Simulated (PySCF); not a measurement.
# MeHSiClSBu (C5H13ClSSi): NMR shifts at several levels of theory

Aim: compute the NMR shifts of MeHSiClSBu (C5H13ClSSi) (`CCCCS[Si@H](C)Cl`) at several levels, and see how far they spread and what each costs.

Programs: PySCF 2.14.0, with density-fitted response routines of our own. Each step states its level of theory. These are calculated values for one molecule in the gas phase, unless marked as measured. Atoms are numbered from 0 throughout.

**The experiment to reproduce.**

U. Herzog, Habilitationsschrift, TU Bergakademie Freiberg, 2002/2003 reports, for a solution: ²⁹Si shift of Si5 against TMS 13.8 ppm.

How close the calculation comes is told below.

## 1. The starting structure

21 atoms, charge 0, multiplicity 1; geometry from: GFN2-xTB.

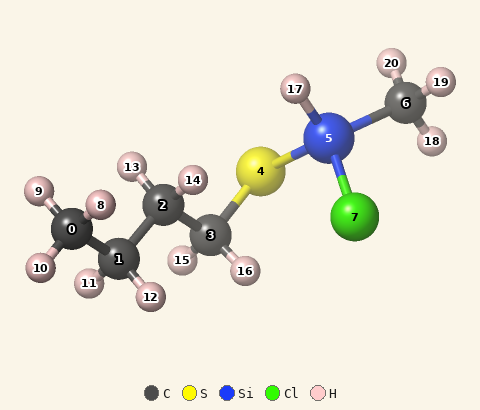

The starting geometry (carbon dark grey, sulfur yellow, silicon blue, chlorine green, hydrogen pink), atoms numbered; sticks join atoms by distance.

## 2. Optimising the geometry at PBE0-D3(BJ)/def2-SVP

The job: settings as JSON, then the geometry in Å.

```
{"job": {"xc": "PBE0", "basis": "def2-SVP", "d3": "d3bj", "grid": 1, "kind": "geom"}, "charge": 0, "multiplicity": 1}
C     -3.431819     0.614696     0.309246
C     -2.434966    -0.537156     0.298341
C     -1.102634    -0.120207    -0.322142
C     -0.109093    -1.267724    -0.314811
S      1.459720    -0.845231    -1.154599
Si     2.352885     0.556470     0.211016
C      4.217999     0.511613    -0.089320
Cl     1.926479     0.025362     2.121121
H     -3.041566     1.450880     0.885251
H     -3.627791     0.958139    -0.703956
H     -4.372875     0.300226     0.754018
H     -2.850647    -1.374224    -0.266767
H     -2.262423    -0.879345     1.321081
H     -1.261748     0.211376    -1.350548
H     -0.688863     0.720603     0.240668
H     -0.498701    -2.122024    -0.867692
H      0.130140    -1.580263     0.701236
H      1.779790     1.882318    -0.003589
H      4.636807    -0.464145     0.142676
H      4.725324     1.248341     0.525758
H      4.445063     0.727236    -1.128055
```

Output:

```text
step   0  E = -1345.20073208  max force = 0.024306
step   1  E = -1345.20448985  max force = 0.008774
step   2  E = -1345.20497314  max force = 0.005027
step   3  E = -1345.20508721  max force = 0.001402
step   4  E = -1345.20510179  max force = 0.000256
optimisation converged
```

Wall time 63 s (1 thread, shared host).

Relaxation path:

```
step  energy from step 0 (eV)  largest force component (eV/Å)
   0                   0.0000                          1.2499
   1                  -0.1023                          0.4512
   2                  -0.1154                          0.2585
   3                  -0.1185                          0.0721
   4                  -0.1189                          0.0132
```

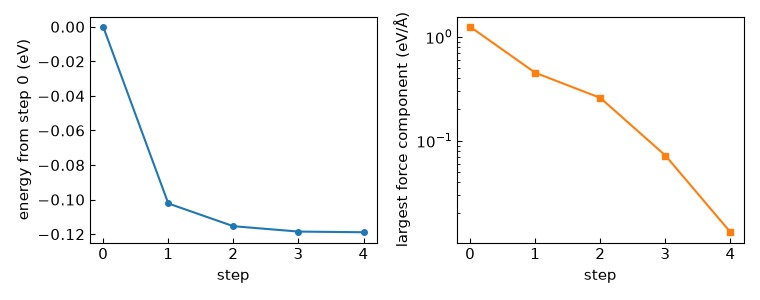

Energy and force, step by step.

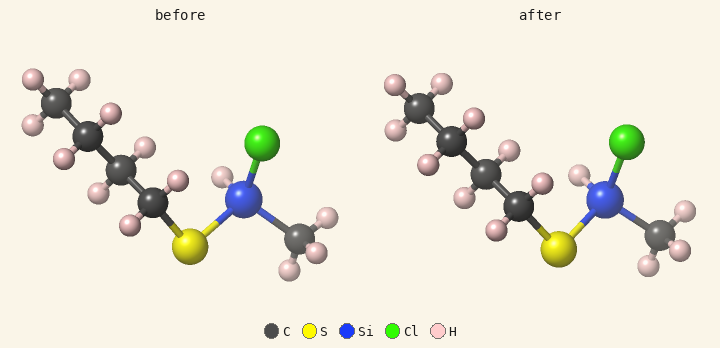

The geometry before (left) and after (right).

Close pairs (by a distance rule), those that changed most:

```
   bond  before (Å)  after (Å)  change (Å)
Si5–Cl7       2.028      2.086      +0.058
 Si5–C6       1.890      1.860      -0.029
Si5–H17       1.460      1.490      +0.029
 S4–Si5       2.151      2.131      -0.020
 C6–H20       1.085      1.101      +0.016
 C6–H19       1.086      1.100      +0.015
  C0–H9       1.088      1.102      +0.014
  C0–H8       1.088      1.102      +0.014
```

The end geometry stands in the next job.

```
                         at the end point                value
  point group (found at 0.08 Å tolerance)                   C1
rotational constants (GHz, main isotopes)  1.740, 0.588, 0.502
                        dipole moment (D)                 0.82
```

## 3. Shielding tensors: PBE0/pcSseg-1

The job: settings as JSON, then the geometry in Å.

```
{"job": {"kind": "nmr", "xc": "PBE0", "basis": "pcSseg-1", "pop": false}, "charge": 0, "multiplicity": 1}
C     -3.412455     0.489931     0.299695
C     -2.395554    -0.640030     0.296656
C     -1.049232    -0.226468    -0.284841
C     -0.035931    -1.354946    -0.259079
S      1.581242    -0.961403    -1.026176
Si     2.295177     0.594198     0.243381
C      4.124147     0.765857    -0.050361
Cl     1.928946     0.079514     2.231126
H     -3.054312     1.346017     0.893591
H     -3.605765     0.855732    -0.721421
H     -4.374340     0.168042     0.726174
H     -2.792223    -1.497296    -0.275490
H     -2.245461    -1.008504     1.326602
H     -1.174258     0.129112    -1.321743
H     -0.659694     0.631930     0.290185
H     -0.399018    -2.222077    -0.832173
H      0.153470    -1.695276     0.770486
H      1.581638     1.886388     0.043761
H      4.638928    -0.178885     0.177445
H      4.540355     1.560535     0.587007
H      4.317514     1.025872    -1.103015
```

Method: GIAO PBE0/pcSseg-1 NMR shielding, non-relativistic, gas phase.

Output:

```text
coarse grid: 18368 points
cycle   1  E = -1345.4980289780  dE =  4.802e-01  |g| = 4.816e-01  |ddm| = 3.973e+00
cycle   2  E = -1345.4883699646  dE =  9.659e-03  |g| = 5.314e-01  |ddm| = 1.006e+00
cycle   3  E = -1345.5613621413  dE = -7.299e-02  |g| = 3.581e-02  |ddm| = 5.428e-01
cycle   4  E = -1345.5616414447  dE = -2.793e-04  |g| = 1.817e-02  |ddm| = 6.974e-02
cycle   5  E = -1345.5617270756  dE = -8.563e-05  |g| = 3.940e-03  |ddm| = 2.573e-02
cycle   6  E = -1345.5617301950  dE = -3.119e-06  |g| = 1.772e-03  |ddm| = 5.099e-03
final grid: 161296 points
cycle   7  E = -1345.6111263927  dE = -4.528e-05  |g| = 9.941e-03  |ddm| = 3.079e-02
cycle   8  E = -1345.6111147913  dE =  1.160e-05  |g| = 1.185e-02  |ddm| = 1.879e-02
cycle   9  E = -1345.6111508756  dE = -3.608e-05  |g| = 6.221e-04  |ddm| = 1.108e-02
cycle  10  E = -1345.6111509538  dE = -7.820e-08  |g| = 2.589e-04  |ddm| = 1.131e-03
cycle  11  E = -1345.6111509705  dE = -1.669e-08  |g| = 5.163e-05  |ddm| = 2.992e-04
cycle  12  E = -1345.6111509710  dE = -5.532e-10  |g| = 1.942e-05  |ddm| = 6.101e-05
converged SCF energy = -1345.6111509710

GIAO shielding tensors (ppm)
atom      isotropic    diamagn.    paramagn.     s11        s22        s33       span
  0 C      168.309     244.413     -76.104    156.909    161.812    186.207     29.298
  1 C      158.231     247.445     -89.214    145.998    155.701    172.994     26.996
  2 C      146.937     252.408    -105.470    123.092    142.857    174.862     51.770
  3 C      151.559     252.154    -100.595    129.005    151.123    174.550     45.545
  4 S      594.397    1060.065    -465.668    513.971    548.684    720.536    206.565
  5 Si     325.781     880.196    -554.415    268.274    349.837    359.233     90.958
  6 C      182.301     254.273     -71.971    174.157    181.059    191.687     17.530
  7 Cl     936.525    1150.977    -214.452    845.649    953.161   1010.766    165.117
  8 H       30.352      29.264       1.088     25.831     29.387     35.839     10.007
  9 H       30.353      28.374       1.979     26.138     28.495     36.427     10.289
 10 H       30.063      25.781       4.282     25.370     27.014     37.804     12.434
 11 H       30.150      30.647      -0.496     24.906     30.158     35.387     10.481
 12 H       30.136      31.596      -1.460     25.118     30.827     34.463      9.346
 13 H       30.011      34.325      -4.314     25.203     31.292     33.538      8.335
 14 H       29.851      35.824      -5.973     24.031     30.935     34.588     10.557
 15 H       28.982      32.493      -3.511     22.329     28.942     35.674     13.345
 16 H       28.563      33.648      -5.085     23.483     29.802     32.404      8.922
 17 H       25.431      30.988      -5.558     22.293     23.682     30.317      8.024
 18 H       30.596      27.994       2.602     26.293     28.916     36.577     10.285
 19 H       30.597      26.789       3.808     25.841     27.921     38.029     12.188
 20 H       30.847      28.660       2.187     25.769     28.580     38.191     12.422
```

It took 29 s on 1 thread, shared host.

The references, computed at this level on geometries of the same kind, shield at (ppm): ¹H TMS 31.27, ¹³C TMS 184.4, ²⁹Si TMS 352.0, ³³S CS2 496, ³⁵Cl HCl 943. Their shielding less the atom's gives the shift. The references are single molecules in the gas phase. Atoms listed in one row are averaged.

```
        atoms                               environment  σ (ppm)  δ (ppm)  δ scaled to CDCl3  measured
           C2                                   sp3 CH2    146.9     37.5               35.9         –
           C3                       sp3 CH2 bonded to S    151.6     32.8               27.8         –
           C1                                   sp3 CH2    158.2     26.2               24.9         –
           C0                             methyl carbon    168.3     16.1               15.1         –
           C6                methyl carbon bonded to Si    182.3      2.1                1.5         –
          H17  hydrogen on a silicon bonded to C, Cl, S    25.43     5.84                  –         –
          H16        hydrogen on an sp3 CH2 bonded to S    28.56     2.70               2.78         –
          H15        hydrogen on an sp3 CH2 bonded to S    28.98     2.29               2.38         –
          H14                    hydrogen on an sp3 CH2    29.85     1.42               1.56         –
          H13                    hydrogen on an sp3 CH2    30.01     1.26               1.41         –
          H12                    hydrogen on an sp3 CH2    30.14     1.13               1.29         –
          H11                    hydrogen on an sp3 CH2    30.15     1.12               1.27         –
  H8, H9, H10               hydrogen on a methyl carbon    30.26     1.01               1.17         –
H18, H19, H20  hydrogen on a methyl carbon bonded to Si    30.68     0.59               0.77         –
           S4                    sulfur bonded to C, Si      594      -99                  –         –
          Si5             silicon bonded to C, Cl, S, H    325.8     26.2                  –      13.8
          Cl7                     chlorine bonded to Si      937        7                  –         –
```

The scaled column applies a straight-line fit of computed shieldings to shifts measured in CDCl3, with any fitted terms for Cl, Br or S neighbours (root-mean-square error 0.21 ppm for H, 2.0 ppm for C).

Measured data from: solution; U. Herzog, Habilitationsschrift, TU Bergakademie Freiberg, 2002/2003, against TMS.

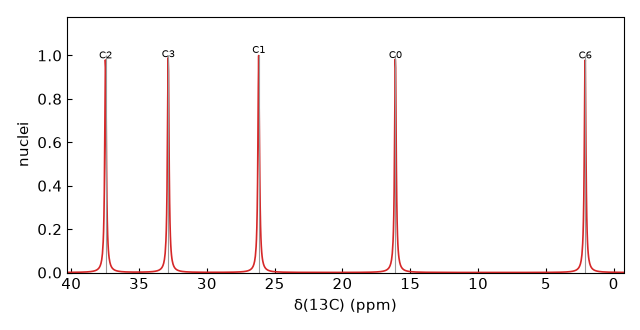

¹³C lines at the computed shifts, without couplings. Lines are broadened to a width of 0.14 ppm (Lorentzian).

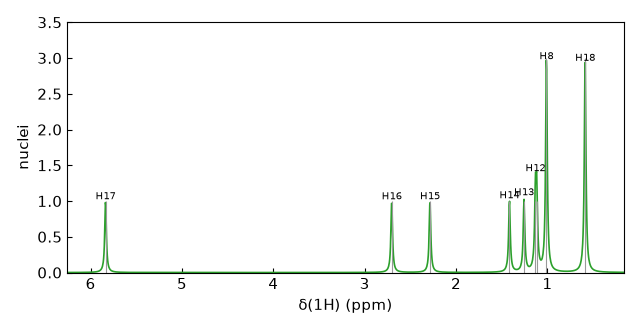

¹H lines at the computed shifts, without couplings. Lines are broadened to a width of 0.02 ppm (Lorentzian).

## 4. Nuclear shieldings: PBE/pcSseg-1

The job, as its differences from that of step 3:

```diff
@@ -1,2 +1,2 @@
-{"job": {"kind": "nmr", "xc": "PBE0", "basis": "pcSseg-1", "pop": false}, "charge": 0, "multiplicity": 1}
+{"job": {"kind": "nmr", "xc": "PBE", "basis": "pcSseg-1", "pop": false}, "charge": 0, "multiplicity": 1}
 C     -3.412455     0.489931     0.299695
```

With the program's defaults for keys left out, this is: GIAO PBE/pcSseg-1 NMR shielding, non-relativistic, gas phase.

Output:

```text
coarse grid: 18368 points
cycle   1  E = -1345.2813964513  dE =  3.394e-01  |g| = 6.927e-01  |ddm| = 4.065e+00
cycle   2  E = -1345.1036974353  dE =  1.777e-01  |g| = 1.062e+00  |ddm| = 1.720e+00
cycle   3  E = -1345.4105710741  dE = -3.069e-01  |g| = 8.980e-02  |ddm| = 1.140e+00
cycle   4  E = -1345.4125722715  dE = -2.001e-03  |g| = 4.304e-02  |ddm| = 1.849e-01
cycle   5  E = -1345.4130095903  dE = -4.373e-04  |g| = 1.383e-02  |ddm| = 6.067e-02
cycle   6  E = -1345.4130559069  dE = -4.632e-05  |g| = 3.598e-03  |ddm| = 1.617e-02
cycle   7  E = -1345.4130589099  dE = -3.003e-06  |g| = 1.006e-03  |ddm| = 4.774e-03
final grid: 161296 points
cycle   8  E = -1345.4793972317  dE = -3.567e-05  |g| = 1.748e-02  |ddm| = 4.184e-02
cycle   9  E = -1345.4792452826  dE =  1.519e-04  |g| = 2.946e-02  |ddm| = 4.243e-02
cycle  10  E = -1345.4794730183  dE = -2.277e-04  |g| = 2.219e-03  |ddm| = 3.017e-02
cycle  11  E = -1345.4794742565  dE = -1.238e-06  |g| = 7.839e-04  |ddm| = 3.925e-03
cycle  12  E = -1345.4794744044  dE = -1.480e-07  |g| = 1.353e-04  |ddm| = 7.632e-04
cycle  13  E = -1345.4794744089  dE = -4.443e-09  |g| = 4.489e-05  |ddm| = 2.049e-04
cycle  14  E = -1345.4794744093  dE = -4.798e-10  |g| = 1.261e-05  |ddm| = 6.944e-05
converged SCF energy = -1345.4794744093

GIAO shielding tensors (ppm)
atom      isotropic    diamagn.    paramagn.     s11        s22        s33       span
  0 C      163.475     244.351     -80.876    151.553    156.246    182.624     31.071
  1 C      151.927     247.342     -95.416    139.222    149.312    167.246     28.024
  2 C      140.361     252.182    -111.821    115.719    136.443    168.922     53.203
  3 C      144.711     252.232    -107.521    121.107    143.936    169.090     47.983
  4 S      558.040    1060.229    -502.189    481.327    511.931    680.860    199.533
  5 Si     307.535     881.207    -573.672    244.027    334.266    344.312    100.286
  6 C      177.730     253.367     -75.637    169.190    175.841    188.160     18.970
  7 Cl     909.955    1151.019    -241.064    810.715    929.354    989.795    179.080
  8 H       30.273      29.557       0.716     26.011     29.338     35.470      9.458
  9 H       30.278      28.496       1.782     26.320     28.463     36.051      9.732
 10 H       29.976      25.569       4.407     25.493     27.086     37.348     11.855
 11 H       30.005      30.425      -0.421     24.998     30.138     34.878      9.880
 12 H       29.982      31.627      -1.645     25.200     30.772     33.972      8.772
 13 H       29.888      34.327      -4.439     25.415     31.189     33.061      7.646
 14 H       29.637      36.005      -6.368     24.118     30.471     34.322     10.205
 15 H       28.837      32.346      -3.510     22.450     28.928     35.133     12.683
 16 H       28.339      33.773      -5.433     23.453     29.614     31.952      8.499
 17 H       25.040      31.208      -6.168     21.997     23.244     29.879      7.882
 18 H       30.552      28.043       2.510     26.501     28.942     36.214      9.712
 19 H       30.528      26.866       3.663     25.998     27.971     37.615     11.618
 20 H       30.767      28.668       2.099     25.880     28.618     37.804     11.924
```

Run time: 38 s. Hardware: 1 thread, shared host.

Key values: δ C2 39.7, C3 35.3, C1 28.1, C0 16.6, H17 6.16, H16 2.86 ppm.

## 5. Shielding tensors: BHandHLYP/pcSseg-1

The job, as its differences from that of step 4:

```diff
@@ -1,2 +1,2 @@
-{"job": {"kind": "nmr", "xc": "PBE", "basis": "pcSseg-1", "pop": false}, "charge": 0, "multiplicity": 1}
+{"job": {"kind": "nmr", "xc": "BHandHLYP", "basis": "pcSseg-1", "pop": false}, "charge": 0, "multiplicity": 1}
 C     -3.412455     0.489931     0.299695
```

Method: GIAO BHandHLYP/pcSseg-1 NMR shielding, non-relativistic, gas phase.

Output:

```text
coarse grid: 18368 points
cycle   1  E = -1346.0353301845  dE =  6.635e-01  |g| = 4.231e-01  |ddm| = 3.903e+00
cycle   2  E = -1346.0638996446  dE = -2.857e-02  |g| = 3.202e-01  |ddm| = 8.101e-01
cycle   3  E = -1346.0894690772  dE = -2.557e-02  |g| = 3.859e-02  |ddm| = 3.806e-01
cycle   4  E = -1346.0898646844  dE = -3.956e-04  |g| = 1.283e-02  |ddm| = 5.261e-02
cycle   5  E = -1346.0899057303  dE = -4.105e-05  |g| = 3.310e-03  |ddm| = 1.576e-02
cycle   6  E = -1346.0899085719  dE = -2.842e-06  |g| = 9.269e-04  |ddm| = 4.064e-03
final grid: 161296 points
cycle   7  E = -1346.1262603149  dE = -1.931e-05  |g| = 3.912e-03  |ddm| = 1.481e-02
cycle   8  E = -1346.1262611315  dE = -8.166e-07  |g| = 3.522e-03  |ddm| = 6.465e-03
cycle   9  E = -1346.1262642999  dE = -3.168e-06  |g| = 2.259e-04  |ddm| = 3.134e-03
cycle  10  E = -1346.1262643109  dE = -1.099e-08  |g| = 1.298e-04  |ddm| = 4.245e-04
cycle  11  E = -1346.1262643152  dE = -4.350e-09  |g| = 1.977e-05  |ddm| = 1.600e-04
cycle  12  E = -1346.1262643153  dE = -1.237e-10  |g| = 6.688e-06  |ddm| = 3.361e-05
converged SCF energy = -1346.1262643153

GIAO shielding tensors (ppm)
atom      isotropic    diamagn.    paramagn.     s11        s22        s33       span
  0 C      167.743     243.243     -75.500    156.482    161.576    185.172     28.690
  1 C      158.092     246.686     -88.594    146.172    155.550    172.553     26.381
  2 C      146.846     251.752    -104.906    122.983    142.824    174.730     51.747
  3 C      152.176     251.240     -99.064    130.671    151.616    174.241     43.569
  4 S      605.401    1060.246    -454.845    515.761    561.177    739.265    223.504
  5 Si     333.983     879.032    -545.049    281.273    354.371    366.304     85.030
  6 C      181.873     253.356     -71.483    174.131    180.620    190.868     16.736
  7 Cl     952.449    1151.331    -198.882    864.516    964.297   1028.535    164.020
  8 H       30.507      29.425       1.081     25.948     29.569     36.003     10.055
  9 H       30.507      28.468       2.039     26.251     28.676     36.593     10.342
 10 H       30.223      25.820       4.403     25.523     27.169     37.977     12.454
 11 H       30.366      30.747      -0.381     25.119     30.339     35.641     10.522
 12 H       30.352      31.790      -1.438     25.330     31.020     34.708      9.378
 13 H       30.217      34.535      -4.318     25.338     31.485     33.828      8.490
 14 H       30.119      36.261      -6.142     24.268     31.279     34.811     10.544
 15 H       29.246      32.671      -3.425     22.546     29.133     36.059     13.513
 16 H       28.828      33.842      -5.013     23.712     30.053     32.720      9.008
 17 H       25.985      31.241      -5.255     22.799     24.247     30.909      8.109
 18 H       30.786      28.056       2.730     26.454     29.124     36.778     10.324
 19 H       30.799      26.813       3.986     26.017     28.129     38.249     12.232
 20 H       31.044      28.779       2.265     25.968     28.791     38.373     12.405
```

Run time: 29 s. Hardware: 1 thread, shared host.

In short: δ C2 37.1, C3 31.8, C1 25.9, C0 16.2, H17 5.46, H16 2.61 ppm.

## 6. Shielding tensors: CAM-B3LYP/pcSseg-1

The job, as its differences from that of step 5:

```diff
@@ -1,2 +1,2 @@
-{"job": {"kind": "nmr", "xc": "BHandHLYP", "basis": "pcSseg-1", "pop": false}, "charge": 0, "multiplicity": 1}
+{"job": {"kind": "nmr", "xc": "CAM-B3LYP", "basis": "pcSseg-1", "pop": false}, "charge": 0, "multiplicity": 1}
 C     -3.412455     0.489931     0.299695
```

With the program's defaults for keys left out, this is: GIAO CAM-B3LYP/pcSseg-1 NMR shielding, non-relativistic, gas phase.

Output:

```text
coarse grid: 18368 points
cycle   1  E = -1346.0658080195  dE =  6.479e-01  |g| = 4.438e-01  |ddm| = 3.919e+00
cycle   2  E = -1346.0881714637  dE = -2.236e-02  |g| = 3.831e-01  |ddm| = 8.866e-01
cycle   3  E = -1346.1232435553  dE = -3.507e-02  |g| = 2.865e-02  |ddm| = 4.040e-01
cycle   4  E = -1346.1234565692  dE = -2.130e-04  |g| = 1.260e-02  |ddm| = 4.597e-02
cycle   5  E = -1346.1234950262  dE = -3.846e-05  |g| = 4.268e-03  |ddm| = 1.605e-02
cycle   6  E = -1346.1234996885  dE = -4.662e-06  |g| = 1.081e-03  |ddm| = 5.139e-03
final grid: 161296 points
cycle   7  E = -1346.1797615577  dE = -2.956e-05  |g| = 4.666e-03  |ddm| = 1.600e-02
cycle   8  E = -1346.1797621684  dE = -6.108e-07  |g| = 4.461e-03  |ddm| = 7.437e-03
cycle   9  E = -1346.1797671486  dE = -4.980e-06  |g| = 2.765e-04  |ddm| = 3.676e-03
cycle  10  E = -1346.1797671629  dE = -1.436e-08  |g| = 1.601e-04  |ddm| = 4.859e-04
cycle  11  E = -1346.1797671691  dE = -6.167e-09  |g| = 2.627e-05  |ddm| = 1.835e-04
cycle  12  E = -1346.1797671693  dE = -1.955e-10  |g| = 8.042e-06  |ddm| = 4.130e-05
converged SCF energy = -1346.1797671693

GIAO shielding tensors (ppm)
atom      isotropic    diamagn.    paramagn.     s11        s22        s33       span
  0 C      166.503     243.203     -76.701    154.859    160.032    184.617     29.758
  1 C      156.134     246.627     -90.492    143.792    153.602    171.009     27.217
  2 C      144.501     251.696    -107.195    119.875    140.608    173.021     53.146
  3 C      150.238     251.478    -101.241    128.432    149.533    172.748     44.316
  4 S      584.018    1060.515    -476.497    493.294    540.138    718.622    225.328
  5 Si     316.382     879.999    -563.618    259.467    339.424    350.254     90.787
  6 C      180.373     252.956     -72.583    172.238    178.917    189.963     17.725
  7 Cl     937.477    1151.447    -213.970    844.813    950.393   1017.226    172.413
  8 H       30.394      29.489       0.905     25.921     29.472     35.788      9.867
  9 H       30.395      28.453       1.941     26.227     28.582     36.374     10.147
 10 H       30.119      25.657       4.461     25.482     27.139     37.736     12.253
 11 H       30.214      30.577      -0.363     25.035     30.260     35.345     10.310
 12 H       30.200      31.742      -1.542     25.252     30.923     34.424      9.172
 13 H       30.080      34.486      -4.406     25.323     31.368     33.549      8.226
 14 H       29.942      36.350      -6.408     24.202     31.004     34.619     10.417
 15 H       29.126      32.549      -3.422     22.510     29.091     35.778     13.268
 16 H       28.692      33.933      -5.241     23.648     29.970     32.456      8.808
 17 H       25.706      31.335      -5.629     22.571     23.998     30.548      7.977
 18 H       30.687      27.939       2.748     26.448     29.056     36.556     10.108
 19 H       30.694      26.722       3.972     26.012     28.072     37.998     11.986
 20 H       30.935      28.660       2.275     25.941     28.724     38.140     12.199
```

Run time: 41 s. Hardware: 1 thread, shared host.

This run: δ C2 37.9, C3 32.2, C1 26.3, C0 15.9, H17 5.62, H16 2.64 ppm.

[end of part 1 of 2]
